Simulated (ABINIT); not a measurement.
# A GW chain in ABINIT: TlBr (Pm-3m), part 2 of 2

Aim: the G0W0 gap of TlBr (Pm-3m) on PBE, step by step.

ABINIT 10.8.3; PBE and many-body steps on it, plane waves. Known limits of the many-body steps: not at the basis limit; exchange with frozen shells missing; no spin-orbit coupling; coarse k mesh.

So far. Step 2 (Ground state): The gap is direct, at (0.500, 0.000, 0.000). Step 3 (Bands along the symmetry lines): The gap is 1.863 eV, as in the run before at this level.

### 4. Empty states on the mesh, 2×2×2 mesh, 55 bands

Level of this step: DFT, PBE, plane waves, norm-conserving pseudopotentials (ABINIT).

The sums over transitions need many empty states on a uniform mesh; this step solves for them.

Input file run.abi:

```
acell 3*1.0 Angstrom
rprim 
  3.980000000000 0.000000000000 0.000000000000
  0.000000000000 3.980000000000 0.000000000000
  0.000000000000 0.000000000000 3.980000000000
ntypat 2
znucl 81 35
natom 2
typat 1 2
xred 
  0.000000000000 0.000000000000 0.000000000000
  0.500000000000 0.500000000000 0.500000000000
pp_dirpath "pseudos"
pseudos "Tl.upf, Br.upf"
ecut 27
ngkpt 2 2 2
nshiftk 1
shiftk 0 0 0
kptopt 1
chksymbreak 0
iscf -2
irdden 1
istwfk *1
nband 55
nbdbuf 4
tolwfr 1e-09
nstep 60
prtvol 0
indata_prefix "in"
outdata_prefix "out"
tmpdata_prefix "tmp"
```

On the command line:

```console
> OMP_NUM_THREADS=1 mpirun -n 4 abinit run.abi > log
```

Numbers of over 12 decimals in the logs are rounded to 6 here.

Log:

```text
.Version 10.8.3 of ABINIT. v10.8.2 released Aug 2026.

 Symmetries : space group Pm -3 m (#221); Bravais cP (primitive cubic)
[... echo of the input left out ...]
== DATASET  1 ==================================================================
-   mpi_nproc: 4, omp_nthreads: 1 (-1 if OMP is not activated)

--- !DatasetInfo
iteration_state: {dtset: 1, }
dimensions: {natom: 2, nkpt: 4, mband: 55, nsppol: 1, nspinor: 1, nspden: 1, mpw: 2897, }
cutoff_energies: {ecut:  27.0, pawecutdg:  -1.0, }
electrons: {nelect:   2.00000000E+01, charge:   0.00000000E+00, occopt:   1.00000000E+00, tsmear:   1.00000000E-02, }

 Real(R)+Recip(G) space primitive vectors, cartesian coordinates (Bohr,Bohr^-1):
 R(1)=  7.5211100  0.0000000  0.0000000  G(1)=  0.1329591  0.0000000  0.0000000
 R(2)=  0.0000000  7.5211100  0.0000000  G(2)=  0.0000000  0.1329591  0.0000000
 R(3)=  0.0000000  0.0000000  7.5211100  G(3)=  0.0000000  0.0000000  0.1329591
 Unit cell volume ucvol=  4.2544735E+02 bohr^3
 Angles (23,13,12)=  9.00000000E+01  9.00000000E+01  9.00000000E+01 degrees

 getcut: wavevector=  0.0000  0.0000  0.0000  ngfft=  36  36  36
         ecut(hartree)=     27.000   => boxcut(ratio)=   2.04632

--- Pseudopotential description ------------------------------------------------
- Tl Generated using ONCVPSP code by D. R. Hamann
- 81.00000  13.00000  171031                  znucl, zion, pspdat
12 -101130 2 -1 2032                          pspcod,pspxc,lmax,lloc,mmax
     nproj     2     2     2
  pspatm : epsatm=   37.39256818
         --- l  ekb(1:nproj) -->
             0    6.295440    0.907352
             1    4.391343    0.897014
             2   -2.699491   -0.589612
 pspatm: atomic psp has been read  and splines computed

- Br Generated using ONCVPSP code by D. R. Hamann
- 35.00000   7.00000  171031                  znucl, zion, pspdat
12 -101130 2 -1 1098                          pspcod,pspxc,lmax,lloc,mmax
     nproj     2     2     2
  pspatm : epsatm=   11.64859065
         --- l  ekb(1:nproj) -->
[...]
pspatm: atomic psp has been read  and splines computed

--------------------------------------------------------------------------------

================================================================================
 prteigrs : about to open file out_EIG
 Non-SCF case, kpt    1 (  0.00000  0.00000  0.00000), residuals and eigenvalues=
  3.50E-10  3.57E-10  5.07E-10  1.75E-10  1.84E-10  6.61E-10  4.46E-10  2.94E-10
  5.85E-10  6.33E-10  4.49E-10  6.09E-10  1.50E-10  3.84E-10  8.68E-10  3.13E-10
  1.55E-10  3.27E-10  8.12E-10  2.03E-10  5.88E-10  7.75E-10  3.31E-10  7.05E-10
[...]
3.48E-10  5.81E-10  5.23E-10  4.72E-09  3.69E-06  9.81E-10  1.54E-08
 -4.2420E-01 -2.9061E-01 -2.9061E-01 -2.8411E-01 -2.8411E-01 -2.8411E-01
 -9.0381E-02  3.2800E-02  3.2800E-02  3.2800E-02  3.3848E-01  3.3848E-01
  3.4607E-01  3.4607E-01  3.4607E-01  4.9017E-01  5.7558E-01  5.7558E-01
[...]
1.3848E+00  1.3848E+00  1.4649E+00  1.4649E+00  1.4649E+00  1.5701E+00
  1.5701E+00  1.5701E+00  1.5764E+00  1.6112E+00  1.6112E+00  1.6335E+00
  1.6335E+00
 prteigrs : prtvol=0 or 1, do not print more k-points.

--- !ResultsGS
iteration_state: {dtset: 1, }
comment   : Summary of ground state results
lattice_vectors:
- [  7.5211100,   0.0000000,   0.0000000, ]
- [  0.0000000,   7.5211100,   0.0000000, ]
- [  0.0000000,   0.0000000,   7.5211100, ]
lattice_lengths: [   7.52111,    7.52111,    7.52111, ]
lattice_angles: [ 90.000,  90.000,  90.000, ] # degrees, (23, 13, 12)
lattice_volume:   4.2544735E+02
convergence: {deltae:  0.000E+00, res2:  0.000E+00, residm:  9.879E-10, diffor:  0.000E+00, }
etotal    :  -7.66013434E+01
entropy   :   0.00000000E+00
fermie    :   8.04876558E-02
cartesian_stress_tensor: null
pressure_GPa: null
xred      :
- [  0.0000E+00,   0.0000E+00,   0.0000E+00, Tl]
- [  5.0000E-01,   5.0000E-01,   5.0000E-01, Br]
cartesian_forces: null
force_length_stats: {min: null, max: null, mean: null, }

 Integrated electronic density in atomic spheres:
 ------------------------------------------------
 Atom  Sphere_radius  Integrated_density
[...]
================================================================================

 ----iterations are completed or convergence reached----

 Mean square residual over all n,k,spin=   50.958E-11; max=  98.795E-11
 reduced coordinates (array xred) for    2 atoms
       0.000000000000      0.000000000000      0.000000000000
       0.500000000000      0.500000000000      0.500000000000

 cartesian coordinates (angstrom) at end:
    1      0.000000     0.000000     0.000000
    2      1.990000     1.990000     1.990000
 length scales=  1.889726125908  1.889726125908  1.889726125908 bohr
              =  1.000000000000  1.000000000000  1.000000000000 angstroms
 prteigrs : about to open file out_EIG
 Eigenvalues (hartree) for nkpt=   4  k points:
 kpt#   1, nband= 55, wtk=  0.12500, kpt=  0.0000  0.0000  0.0000 (reduced coord)
[...]
1.15468    1.15468    1.20155    1.20155    1.20155    1.35438    1.37017    1.37017
   1.37017    1.38484    1.38484    1.38484    1.46491    1.46491    1.46491    1.57015
   1.57015    1.57015    1.57638    1.61121    1.61124    1.63351    1.63351
 prteigrs : prtvol=0 or 1, do not print more k-points.

== END DATASET(S) ==============================================================
================================================================================

 -outvars: echo values of variables after computation  --------
            nband          55
             nkpt           4
          spgroup         221
 [... the other variables as echoed above ...]

 Calculation completed.
```

Elapsed: 6.2 s, on 4 MPI ranks of Arm Neoverse V1, shared host; peak memory 0.25 GiB.

Numbers from this step:

| Quantity | Value |
| --- | --- |
| gap | 1.863 eV |
| k of the valence top | 0.5, 0, 0 |
| k of the conduction bottom | 0.5, 0, 0 |
| least direct gap | 1.863 eV |
| k points computed | 4 |
| lowest point of the top converged band, above the valence top | 37.98 eV |

On this mesh the gap is 1.863 eV.

### 5. Screening, 2×2×2 mesh, 51 bands, screening to 106.1 eV

The RPA dielectric matrix is built and inverted for each q.

This step: RPA screening on PBE, plane waves, norm-conserving pseudopotentials.

run.abi, as its differences from that of step 4:

```diff
@@ -20,10 +20,11 @@
 chksymbreak 0
-iscf -2
-irdden 1
 istwfk *1
-nband 55
-nbdbuf 4
-tolwfr 1e-09
-nstep 60
-prtvol 0
+occopt 1
+irdwfk 1
+optdriver 3
+nband 51
+ecuteps 3.9
+inclvkb 2
+awtr 1
+symchi 1
 indata_prefix "in"
```

Log:

```text
.Version 10.8.3 of ABINIT. v10.8.2 released Aug 2026.

 Symmetries : space group Pm -3 m (#221); Bravais cP (primitive cubic)
[... echo of the input left out ...]
== DATASET  1 ==================================================================
-   mpi_nproc: 4, omp_nthreads: 1 (-1 if OMP is not activated)

--- !DatasetInfo
iteration_state: {dtset: 1, }
dimensions: {natom: 2, nkpt: 4, mband: 51, nsppol: 1, nspinor: 1, nspden: 1, mpw: 2897, }
cutoff_energies: {ecut:  27.0, pawecutdg:  -1.0, }
electrons: {nelect:   2.00000000E+01, charge:   0.00000000E+00, occopt:   1.00000000E+00, tsmear:   1.00000000E-02, }

 SCREENING: Calculation of the susceptibility and dielectric matrices

 Based on a program developped by R.W. Godby, V. Olevano, G. Onida, and L. Reining.
 Incorporated in ABINIT by V. Olevano, G.-M. Rignanese, and M. Torrent.
.Using double precision arithmetic ; gwpc =  8

[... cell and pseudopotentials left out ...]
--------------------------------------------------------------------------------

 ==== K-mesh for the wavefunctions ====
 Number of points in the irreducible wedge :     4
[... list of points left out ...]
 Together with 48 symmetry operations and time-reversal symmetry
 yields     8 points in the full Brillouin Zone.

 ==== Q-mesh for the screening function ====
 Number of points in the irreducible wedge :     4
[... list of points left out ...]
 Together with 48 symmetry operations and time-reversal symmetry
 yields     8 points in the full Brillouin Zone.

 setmesh: FFT mesh size selected  =    25x   25x   25
          total number of points  =        15625

 vcoul_init : cutoff-mode = AUXILIARY_FUNCTION
 q-points for optical limit:   1
     1)      0.000010    0.000020    0.000030

- screening: taking advantage of time-reversal symmetry
- Maximum band index for partially occupied states nbvw = 10
- Remaining bands to be divided among processors   nbcw = 41
- Number of bands treated by each node ~10

 Number of electrons calculated from density =   20.0000; Expected =   20.0000
 average of density, n =  0.047009
 r_s =    1.7189
 omega_plasma =   20.9145 [eV]

 calculating chi0 at frequencies [eV] :
  1    0.000000E+00    0.000000E+00
  2    0.000000E+00    2.091451E+01

--------------------------------------------------------------------------------
  q-point number  1        q = ( 0.000000, 0.000000, 0.000000) [r.l.u.]
--------------------------------------------------------------------------------
[... chi0 elements left out ...]
 For q-point:  0.000010 0.000020 0.000030
  dielectric constant =  15.9701
  dielectric constant without local fields =  18.1575

  Average fulfillment of the sum rule on Im[epsilon] for q-point    1 :     61.37  [%]
[... wings left out ...]
  q-point number  2        q = ( 0.500000, 0.000000, 0.000000) [r.l.u.]
--------------------------------------------------------------------------------
[... chi0 elements left out ...]
  Average fulfillment of the sum rule on Im[epsilon] for q-point    2 :     79.96  [%]

 [... 2 further q-points ...]
```

The job ended after 3.2 s (4 MPI ranks; peak memory 0.38 GiB).

Numbers from this step:

```
ε∞ with local fields, on this mesh, along the program's q direction : 15.97
the same without local fields                                       : 18.16
plasma frequency                                                    : 20.91 eV
plane waves in the screening matrix                                 : 171
```

Local fields lower ε∞ by 12 %. On a Γ-centred mesh this coarse the value itself is usually too large, while a short band sum pulls it down.

### 6. Self-energy, 2×2×2 mesh, 51 bands, screening to 106.1 eV

The self-energy is evaluated for the states that the input lists, and the levels follow from it, in one-shot runs by the linearised quasiparticle equation.

This step: G0W0 on PBE, plane waves, norm-conserving pseudopotentials.

run.abi, as its differences from that of step 5:

```diff
@@ -23,8 +23,17 @@
 irdwfk 1
-optdriver 3
+optdriver 4
 nband 51
+gwcalctyp 0
+ecutsigx 27
+symsigma 1
+nkptgw 2
+kptgw 
+  0.5000000000 0.0000000000 0.0000000000
+  0.0000000000 0.0000000000 0.0000000000
+bdgw 
+  8 13
+  8 12
 ecuteps 3.9
-inclvkb 2
-awtr 1
-symchi 1
+irdscr 1
+ppmodel 1
 indata_prefix "in"
```

Log:

```text
.Version 10.8.3 of ABINIT. v10.8.2 released Aug 2026.

 Symmetries : space group Pm -3 m (#221); Bravais cP (primitive cubic)
[... echo of the input left out ...]
== DATASET  1 ==================================================================
-   mpi_nproc: 4, omp_nthreads: 1 (-1 if OMP is not activated)

--- !DatasetInfo
iteration_state: {dtset: 1, }
dimensions: {natom: 2, nkpt: 4, mband: 51, nsppol: 1, nspinor: 1, nspden: 1, mpw: 2897, }
cutoff_energies: {ecut:  27.0, pawecutdg:  -1.0, }
electrons: {nelect:   2.00000000E+01, charge:   0.00000000E+00, occopt:   1.00000000E+00, tsmear:   1.00000000E-02, }

 SIGMA: Calculation of the GW corrections

 Based on a program developped by R.W. Godby, V. Olevano, G. Onida, and L. Reining.
 Incorporated in ABINIT by V. Olevano, G.-M. Rignanese, and M. Torrent.
.Using double precision arithmetic ; gwpc =  8

[... cell and pseudopotentials left out ...]
--------------------------------------------------------------------------------

 ==== K-mesh for the wavefunctions ====
 Number of points in the irreducible wedge :     4
[... list of points left out ...]
 Together with 48 symmetry operations and time-reversal symmetry
 yields     8 points in the full Brillouin Zone.

 ==== Q-mesh for screening function ====
 Number of points in the irreducible wedge :     4
[... list of points left out ...]
 Together with 48 symmetry operations and time-reversal symmetry
 yields     8 points in the full Brillouin Zone.

 vcoul_init : cutoff-mode = AUXILIARY_FUNCTION
 q-points for optical limit:   1
     1)      0.000010    0.000020    0.000030
 setmesh: FFT mesh size selected  =    36x   36x   36
          total number of points  =        46656

 Number of electrons calculated from density =   20.0000; Expected =   20.0000
 average of density, n =  0.047009
 r_s =    1.7189
 omega_plasma =   20.9145 [eV]

 === KS Band Gaps ===
  >>>> For spin  1
   Minimum direct gap =   1.8632 [eV], located at k-point      :   0.5000  0.0000  0.0000
   Fundamental gap    =   1.8632 [eV], Top of valence bands at :   0.5000  0.0000  0.0000
                                       Bottom of conduction at :   0.5000  0.0000  0.0000
 SIGMA fundamental parameters:
 PLASMON POLE MODEL  1
 number of plane-waves for SigmaX                 2897
 number of plane-waves for SigmaC and W            171
 number of plane-waves for wavefunctions          2897
 number of bands                                    51
 number of independent spin polarizations            1
 number of spinorial components                      1
 number of k-points in IBZ                           4
 number of q-points in IBZ                           4
 number of symmetry operations                      48
 number of k-points in BZ                            8
 number of q-points in BZ                            8
 number of frequencies for dSigma/dE                 9
 frequency step for dSigma/dE [eV]                0.25
 number of omega for Sigma on real axis              0
 max omega for Sigma on real axis  [eV]           0.00
 zcut for avoiding poles [eV]                     0.10

 EPSILON^-1 parameters (SCR file):
 dimension of the eps^-1 matrix on file            171
 dimension of the eps^-1 matrix used               171
 number of plane-waves for wavefunctions          2897
 number of bands                                    51
 number of q-points in IBZ                           4
 number of frequencies                               2
 number of real frequencies                          1
 number of imag frequencies                          1

 matrix elements of self-energy operator (all in [eV])

 Perturbative Calculation

--- !SelfEnergy_ee
iteration_state: {dtset: 1, }
kpoint     : [   0.500,    0.000,    0.000, ]
spin       : 1
KS_gap     :    1.863
QP_gap     :    2.329
Delta_QP_KS:    0.466
data: !SigmaeeData |
     Band     E0 <VxcDFT>   SigX SigC(E0)      Z dSigC/dE  Sig(E)    E-E0       E
        8   1.391 -13.101 -16.613   3.284   0.781  -0.281 -13.278  -0.177   1.214
        9   1.391 -13.101 -16.613   3.284   0.781  -0.281 -13.278  -0.177   1.214
       10   2.190 -13.375 -15.870   2.208   0.793  -0.262 -13.602  -0.227   1.964
       11   4.053  -8.537  -5.207  -3.036   0.815  -0.227  -8.297   0.239   4.293
       12   7.964  -9.384  -5.600  -3.212   0.812  -0.232  -8.920   0.464   8.427
       13   7.964  -9.384  -5.600  -3.212   0.812  -0.232  -8.920   0.464   8.427

--- !SelfEnergy_ee
iteration_state: {dtset: 1, }
kpoint     : [   0.000,    0.000,    0.000, ]
spin       : 1
KS_gap     :    8.318
QP_gap     :    9.145
Delta_QP_KS:    0.827
data: !SigmaeeData |
     Band     E0 <VxcDFT>   SigX SigC(E0)      Z dSigC/dE  Sig(E)    E-E0       E
        8   0.893 -12.426 -16.077   3.279   0.779  -0.283 -12.717  -0.291   0.602
        9   0.893 -12.426 -16.077   3.279   0.779  -0.283 -12.717  -0.291   0.602
       10   0.893 -12.426 -16.077   3.279   0.779  -0.283 -12.717  -0.291   0.602
       11   9.211  -7.982  -3.334  -3.988   0.812  -0.231  -7.445   0.536   9.747
       12   9.211  -7.982  -3.334  -3.988   0.812  -0.231  -7.445   0.536   9.747

== END DATASET(S) ==============================================================
================================================================================

 -outvars: echo values of variables after computation  --------
           etotal      0.0000000000E+00
            nband          51
             nkpt           4
          spgroup         221
 [... the other variables as echoed above ...]

 Calculation completed.
```

Wall time 3.6 s (4 MPI ranks); peak memory 0.41 GiB; 14 s of CPU time.

Numbers from this step:

| Quantity | Value |
| --- | --- |
| G0W0 gap on the points computed | 2.329 eV |
| starting gap on the mesh | 1.863 eV |
| k of the valence top | 0.5, 0, 0 |
| k of the conduction bottom | 0.5, 0, 0 |
| Z at the valence top | 0.793 |
| Z at the conduction bottom | 0.815 |
| least direct G0W0 gap on the computed points | 2.329 eV |

The gap on the mesh goes from 1.86 eV to 2.33 eV, a correction of +0.47 eV.

Limits: finite bands, cutoff and mesh; exchange with frozen shells missing; no spin-orbit coupling; coarse k mesh. v1 is the top filled band, c1 the lowest empty one. The levels before and after the correction (eV, zero at the valence-band top of each column):

|  | conduction bottom | valence top |
| --- | --- | --- |
| Kohn-Sham | 1.86 | 0.00 |
| G0W0 | 2.33 | 0.00 |

```csv
,level,energy (eV)
Kohn-Sham,(0.5 0 0) v3-v2,-0.799
Kohn-Sham,(0.5 0 0) v1,0.000
Kohn-Sham,(0.5 0 0) c1,1.863
Kohn-Sham,(0.5 0 0) c2-c3,5.773
G0W0,(0.5 0 0) v3-v2,-0.750
G0W0,(0.5 0 0) v1,0.000
G0W0,(0.5 0 0) c1,2.329
G0W0,(0.5 0 0) c2-c3,6.463
```

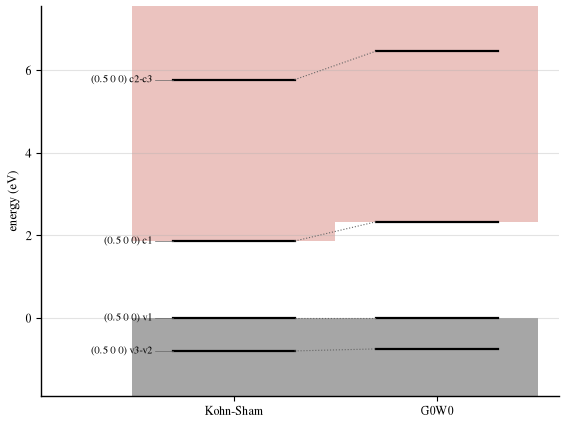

Levels before and after the correction. Shaded: valence and conduction bands.

### 7. Where the time went

Times are wall times on 4 MPI ranks of Arm Neoverse V1, shared host, good to a factor of about two.

| step | time | share | memory (GiB) |
| --- | --- | --- | --- |
| ground state | 8.5 s | 27 % | 0.28 |
| bands along the symmetry lines | 10 s | 32 % | 0.27 |
| empty states on the mesh | 6.2 s | 20 % | 0.25 |
| screening | 3.2 s | 10 % | 0.38 |
| self-energy | 3.6 s | 11 % | 0.41 |

### 8. Outcome

```yaml
pbe_gap: 1.86 eV, direct
g0w0_gap_on_the_mesh: 2.33 eV
gw_settings: 2×2×2 mesh, 51 bands, screening to 106.1 eV, Godby-Needs plasmon pole
known_limits: not at the basis limit; exchange with frozen shells missing; no spin-orbit coupling; coarse k mesh
```

**Reading.** G0W0 moves the gap on the mesh from 1.86 eV to 2.33 eV (+0.47 eV), with Z of 0.79 and 0.81 at the edges. Local fields lower the RPA ε∞ on this mesh from 18.16 to 15.97; a Γ-centred mesh this coarse tends to raise both, most where the direct gap is narrow, while a short band sum lowers them. Only 2 of the mesh's irreducible points were corrected, so a valley elsewhere could overtake. Bands and cutoff are finite, so the gap is not at the basis limit. The miss can reach some tenths of an eV and take either sign; the mesh is an error of its own. In the G0W0 run levels were corrected at 2 k points alone, so a gap called «on the mesh» is the least over those, and an edge elsewhere would be missed. The 2×2×2 mesh is coarse for this cell, which bears on the long-range parts of exchange and screening. Where an edge is built on 6p states of lead, bismuth or thallium, scalar-relativistic gaps usually stand too wide, by a few tenths to over one eV. The norm-conserving file of at least one element keeps a d shell over frozen s and p shells of the same row. Exchange with those shells is missing from the self-energy, an error of 0.3 to 0.9 eV in cases checked, whose sign depends on which edge lies on those atoms. The many-body steps are scalar-relativistic: spin-orbit coupling is not in them.

[Paths, hosts, dates, memory and timing lines, banners, echoed tables and standing remarks are left out of the program output.]

[Logs are printed without paths, hosts, clocks, repeated set-up lines and the standing remarks that a program may print on its own settings, such as how far it seeks lower states.]

[Runs of the session that timed out or met a known fault of the program may be left out.]

[Hosts, paths, dates, database ids (printed as entryN), source tags and the programs' standing remarks are cut or masked in the printed files.]

[G0W0 gaps are taken among the corrected bands and points alone; a level outside them can change the order at an edge.]

[Where the unnamed code stands beside ABINIT at settings called matched, ABINIT's density can come from a denser mesh and the files from another edition; pairs whose starting gaps differed by over 0.03 eV were left out, so agreement reads better than it is.]
